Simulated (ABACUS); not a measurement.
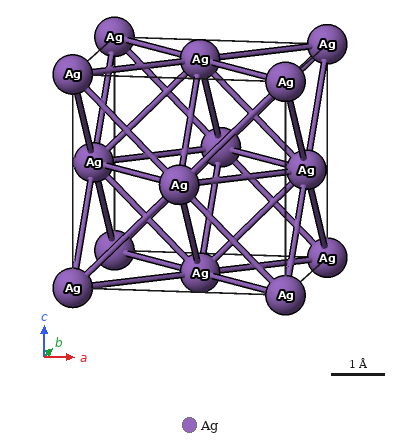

The structure as given in the input (ball-and-stick view of the cell 4 times as large as that of the calculation, set on its symmetry axes, seen slightly off an axis). Near neighbours in the crystal (not all of them lie inside the picture): Ag has 12 Ag at 2.95 Å.

# Run report: Ag, single-point calculation at one volume of an equation of state (part 1 of 2)

The run: single-point calculation at one volume of an equation of state of Ag (Fm-3m, 1 atom in the cell). Method and program: Kohn-Sham DFT of a periodic cell, rSCAN, SG15 ONCV 1.2 PBE, no spin polarisation (ABACUS 3.10.1).

The structure derives from an entry of the Crystallography Open Database. It belongs to a series of runs on one base structure; here: volume scaled by 1.06.

**Input file**
```python
"""ABACUS run from a structure file: ASE reads it, the script writes STRU, KPT and INPUT."""
import re
import subprocess
from ase.io import read
from ase.units import Bohr

atoms = read("Ag.xyz")
atoms = atoms[(-atoms.numbers).argsort(kind="stable")]  # ABACUS lists atoms element by element
pseudo = {'Ag': 'Ag_ONCV_PBE-1.2.upf'}
orbital = {}
magmoms = None
kmesh = [7, 7, 7]
params = {
    'suffix': 'Ag',
    'calculation': 'scf',
    'basis_type': 'pw',
    'pseudo_dir': './',
    'symmetry': 1,
    'dft_functional': 'MGGA_X_RSCAN+MGGA_C_RSCAN',
    'ecutwfc': 95,
    'pseudo_rcut': 10,
    'nspin': 1,
    'nbands': 14,
    'ks_solver': 'dav',
    'smearing_method': 'fd',
    'smearing_sigma': 0.00367493,
    'scf_thr': 1e-08,
    'scf_nmax': 100,
    'mixing_type': 'broyden',
    'mixing_beta': 0.7,
    'cal_force': 1,
    'cal_stress': 1,
    'mixing_tau': 1,
    'kpar': 4,
}

symbols = atoms.get_chemical_symbols()
elements = list(dict.fromkeys(symbols))
lines = ["ATOMIC_SPECIES"] + [f"{e} {atoms.get_masses()[symbols.index(e)]:.4f} {pseudo[e]}" for e in elements]
if orbital:
    lines += ["", "NUMERICAL_ORBITAL"] + [orbital[e] for e in elements]
lines += ["", "LATTICE_CONSTANT", f"{1 / Bohr:.10f}", "", "LATTICE_VECTORS"]
lines += [" ".join(f"{x:.10f}" for x in v) for v in atoms.cell]
lines += ["", "ATOMIC_POSITIONS", "Direct"]
for e in elements:
    lines += ["", e, "0.0", str(symbols.count(e))]
    for i, p in enumerate(atoms.get_scaled_positions(wrap=False)):
        if symbols[i] == e:
            mag = "" if magmoms is None else " mag " + " ".join(str(x) for x in (magmoms[i] if isinstance(magmoms[i], list) else [magmoms[i]]))
            lines.append(" ".join(f"{x:.10f}" for x in p) + " 1 1 1" + mag)
open("STRU", "w").write("\n".join(lines) + "\n")
open("KPT", "w").write("K_POINTS\n0\nGamma\n%d %d %d 0 0 0\n" % tuple(kmesh))
open("INPUT", "w").write("INPUT_PARAMETERS\n" + "".join(f"{k:<20s}{v}\n" for k, v in params.items()))

done = subprocess.run(['mpirun', '-np', '4', 'abacus'])
if done.returncode:
    raise SystemExit(done.returncode)
log = open("OUT.Ag/running_scf.log").read()
print("final energy (eV):", re.findall(r"FINAL_ETOT_IS (\S+)", log))
```

**File Ag.xyz**
```
1
Lattice="0.0000000000 2.0828140930 2.0828140930 2.0828140930 0.0000000000 2.0828140930 2.0828140930 2.0828140930 0.0000000000" Properties=species:S:1:pos:R:3 pbc="T T T"
Ag     0.0000000000      0.0000000000      0.0000000000
```

**File INPUT**
```
INPUT_PARAMETERS
suffix              Ag
calculation         scf
basis_type          pw
pseudo_dir          ./
symmetry            1
dft_functional      MGGA_X_RSCAN+MGGA_C_RSCAN
ecutwfc             95
pseudo_rcut         10
nspin               1
nbands              14
ks_solver           dav
smearing_method     fd
smearing_sigma      0.00367493
scf_thr             1e-08
scf_nmax            100
mixing_type         broyden
mixing_beta         0.7
cal_force           1
cal_stress          1
mixing_tau          1
kpar                4
```

**File STRU**
```
ATOMIC_SPECIES
Ag 107.8682 Ag_ONCV_PBE-1.2.upf

LATTICE_CONSTANT
1.8897261258

LATTICE_VECTORS
0.0000000000 2.0828140930 2.0828140930
2.0828140930 0.0000000000 2.0828140930
2.0828140930 2.0828140930 0.0000000000

ATOMIC_POSITIONS
Direct

Ag
0.0
1
0.0000000000 0.0000000000 -0.0000000000 1 1 1
```

**File KPT**
```
K_POINTS
0
Gamma
7 7 7 0 0 0
```

Machine: 4 threads of Intel Xeon (Sapphire Rapids), 16 GiB of memory available, shared host.

Run as:
```bash
OMP_NUM_THREADS=1 python run_abacus.py > log
```

**The program's output**
```
ABACUS v3.10.1

               Atomic-orbital Based Ab-initio Computation at UStc

 ------------------------------------------------------------------------------------

 READING GENERAL INFORMATION
                           global_out_dir = OUT.Ag/
                           global_in_card = INPUT
                               pseudo_dir = ./
                              orbital_dir =
                                    DSIZE = 4
                                    GSIZE = 1

 READING UNITCELL INFORMATION
                                    ntype = 1
                  lattice constant (Bohr) = 1.88973
              lattice constant (Angstrom) = 1

 READING ATOM TYPE 1
                               atom label = Ag
                      L=0, number of zeta = 1
                      L=1, number of zeta = 1
                      L=2, number of zeta = 1
             number of atom for this type = 1

                        TOTAL ATOM NUMBER = 1
DIRECT COORDINATES
    atom                   x                   y                   z     mag                  vx                  vy                  vz
taud_Ag1            0.0000000000        0.0000000000        0.0000000000  0.0000        0.0000000000        0.0000000000        0.0000000000

                          Volume (Bohr^3) = 121.949
                             Volume (A^3) = 18.071

 Lattice vectors: (Cartesian coordinate: in unit of a_0)
                   +0            +2.08281            +2.08281
             +2.08281                  +0            +2.08281
             +2.08281            +2.08281                  +0
 Reciprocal vectors: (Cartesian coordinate: in unit of 2 pi/a_0)
             -0.24006            +0.24006            +0.24006
             +0.24006            -0.24006            +0.24006
             +0.24006            +0.24006            -0.24006
 The esolver type has been set to : ksdft_pw

                PAO radial cut off (Bohr) = 10

 Read in pseudopotential file is Ag_ONCV_PBE-1.2.upf
                     pseudopotential type = NC
          exchange-correlation functional = PBE
                 nonlocal core correction = 0
                        valence electrons = 19
                                     lmax = 2
                           number of zeta = 0
                     number of projectors = 6
                           L of projector = 0
                           L of projector = 0
                           L of projector = 1
                           L of projector = 1
                           L of projector = 2
                           L of projector = 2
 XC functional updated to : MGGA_X_RSCAN+MGGA_C_RSCAN
          exchange-correlation functional = MGGA_X_RSCAN+MGGA_C_RSCAN
     initial pseudo atomic orbital number = 0

 SETUP THE ELECTRONS NUMBER
            electron number of element Ag = 19
      total electron number of element Ag = 19
            AUTOSET number of electrons:  = 19
                           occupied bands = 10
                                   NBANDS = 14
                                   NLOCAL = 9

%%%%%%%%%%%%%%%%%%%%%%%%%%%%%%%%%%%%%%%%%%%%%%%%%%%%%%%%%%%%%%%%%%%%%%%%%%%%%%%%%%%%%%%%%%%%%%%%%%%%%%%%%%
 Warning: the number of valence electrons in pseudopotential > 11 for Ag: [Kr] 4d10 5s1
 Pseudopotentials with additional electrons can yield (more) accurate outcomes, but may be less efficient.
 If you're confident that your chosen pseudopotential is appropriate, you can safely ignore this warning.
%%%%%%%%%%%%%%%%%%%%%%%%%%%%%%%%%%%%%%%%%%%%%%%%%%%%%%%%%%%%%%%%%%%%%%%%%%%%%%%%%%%%%%%%%%%%%%%%%%%%%%%%%%

 SETUP THE PLANE WAVE BASIS
 energy cutoff for charge/potential (unit:Ry) = 380
            fft grid for charge/potential = [ 36, 36, 36 ]
                        fft grid division = [ 1, 1, 1 ]
        big fft grid for charge/potential = [ 36, 36, 36 ]
                                     nbxx = 46656
                                     nrxx = 46656

 SETUP PLANE WAVES FOR CHARGE/POTENTIAL
                    number of plane waves = 15353
                         number of sticks = 817

 PARALLEL PW FOR CHARGE/POTENTIAL
     PROC   COLUMNS(POT)             PW
        1            817          15353
 --------------- sum -------------------
        1            817          15353
                            number of |g| = 202
                                  max |g| = 34.3467
                                  min |g| = 0

----------- Double Check Mixing Parameters Begin ------------
mixing_type: broyden
mixing_beta: 0.7
mixing_gg0: 1
mixing_gg0_min: 0.1
mixing_ndim: 8
----------- Double Check Mixing Parameters End ------------

 LATTICE VECTORS: (CARTESIAN COORDINATE: IN UNIT OF A0)
                   +0            +2.08281            +2.08281
             +2.08281                  +0            +2.08281
             +2.08281            +2.08281                  +0
                       right hand lattice = 1
                                   NORM_A = 2.94554
                                   NORM_B = 2.94554
                                   NORM_C = 2.94554
                           ALPHA (DEGREE) = 60
                           BETA  (DEGREE) = 60
                           GAMMA (DEGREE) = 60

 The lattice vectors have been changed (STRU_SIMPLE.cif)

(for optimal symmetric configuration:)
                             BRAVAIS TYPE = 3
                     BRAVAIS LATTICE NAME = 03. Cubic F (face-centered)
                                    ibrav = 3
                                    IBRAV = 3
                                  BRAVAIS = FACE CENTERED CUBIC
                       LATTICE CONSTANT A = 4.16563
Original cell was already a primitive cell.
                        ROTATION MATRICES = 48
              PURE POINT GROUP OPERATIONS = 48
                   SPACE GROUP OPERATIONS = 48
                              POINT GROUP = O_h
               POINT GROUP IN SPACE GROUP = O_h

 SETUP K-POINTS
                                    nspin = 1
                   Input type of k points = Monkhorst-Pack(Gamma)
                                   nkstot = 343
                       right hand lattice = 1
(for reciprocal lattice: )
                             BRAVAIS TYPE = 2
                     BRAVAIS LATTICE NAME = 02. Cubic I (body-centered)
                                    ibrav = 2
                       right hand lattice = 1
(for k-lattice: )
                             BRAVAIS TYPE = 2
                     BRAVAIS LATTICE NAME = 02. Cubic I (body-centered)
                                    ibrav = 2
                       right hand lattice = 1
                        ROTATION MATRICES = 48
                               nkstot_ibz = 20
K-POINTS REDUCTION ACCORDING TO SYMMETRY
     IBZ    DIRECT_X    DIRECT_Y    DIRECT_Z  WEIGHT  ibz2bz
       1  0.00000000  0.00000000  0.00000000  0.0029       0
       2  0.14285714  0.14285714  0.14285714  0.0233       1
       3  0.28571429  0.28571429  0.28571429  0.0233       2
       4  0.42857143  0.42857143  0.42857143  0.0233       3
       5  0.14285714  0.14285714  0.00000000  0.0175       8
       6  0.28571429  0.14285714  0.28571429  0.0700       9
       7  0.42857143  0.28571429  0.42857143  0.0700      10
       8 -0.42857143  0.42857143  0.42857143  0.0700      11
       9  0.42857143  0.28571429  0.28571429  0.0700      12
      10  0.28571429  0.14285714  0.14285714  0.0350      13
      11  0.28571429  0.28571429  0.00000000  0.0175      16
      12  0.42857143  0.42857143  0.14285714  0.0700      17
      13 -0.28571429  0.42857143  0.42857143  0.0700      18
      14 -0.42857143  0.28571429  0.28571429  0.0350      19
      15  0.42857143  0.42857143  0.00000000  0.0175      24
      16 -0.14285714  0.42857143  0.42857143  0.0350      25
      17  0.42857143  0.28571429  0.14285714  0.0700      66
      18 -0.42857143  0.42857143  0.28571429  0.1399      67
      19 -0.42857143  0.42857143  0.14285714  0.0700      74
      20 -0.28571429  0.42857143  0.28571429  0.0700      75

                               nkstot now = 20
[... K-POINTS DIRECT COORDINATES: 20 rows ...]

           k-point number in this process = 5
       minimum distributed K point number = 5
[... stars of the k points ...]

[... K-POINTS CARTESIAN COORDINATES: 5 rows ...]

[... K-POINTS DIRECT COORDINATES: 5 rows ...]

 SETUP PLANE WAVES FOR WAVE FUNCTIONS
     energy cutoff for wavefunc (unit:Ry) = 95
              fft grid for wave functions = [ 36, 36, 36 ]
                    number of plane waves = 2229
                         number of sticks = 223

 PARALLEL PW FOR WAVE FUNCTIONS
     PROC   COLUMNS(POT)             PW
        1            223           2229
 --------------- sum -------------------
        1            223           2229

 SETUP NONLOCAL PSEUDOPOTENTIALS IN PLANE WAVE BASIS
 Ag non-local projectors:
 projector 1 L=0
 projector 2 L=0
 projector 3 L=1
 projector 4 L=1
 projector 5 L=2
 projector 6 L=2
      TOTAL NUMBER OF NONLOCAL PROJECTORS = 18

 Init Non-Local PseudoPotential table :
 Init Non-Local-Pseudopotential done.

                                     npwx = 1917

 -------------------------------------------
 SELF-CONSISTENT
 -------------------------------------------
                                 init_chg = atomic
```
